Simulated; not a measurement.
# Heat capacity of HgSe from its phonons

HgSe in the cubic space group F4̄3m, with a = 6.063 Å. The phonons behind the curve were computed with LDA by density-functional perturbation theory on 4 × 4 × 4 wavevectors (a plane-wave cutoff of 420 eV and 12 × 12 × 12 k-points), at the computed lattice constants.

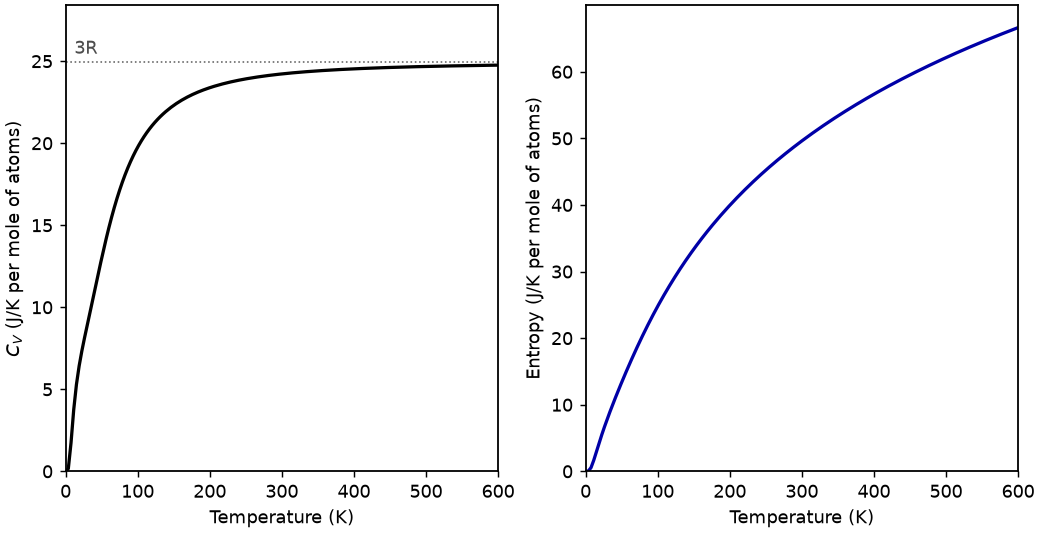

At 300 K the heat capacity is 24.2 J/K per mole of atoms, 97 % of the classical 3R = 24.9. Half of 3R is reached at 47 K and 90 % at 155 K. The highest phonon frequency is 186 cm⁻¹, which corresponds to 268 K: far below that temperature the stiffest modes are hardly excited. The vibrational entropy at 300 K is 49.5 J/K per mole of atoms. The calculation is harmonic and at constant volume, so a measured heat capacity at constant pressure lies somewhat higher at high temperature.

Cost of the run (DFPT phonons, LDA, HgSe, 2 atoms, k-mesh 12×12×12, cutoff 420 eV, q-mesh 4×4×4): 7.6 min of wall time on 4 threads of Arm Neoverse V1, shared host.
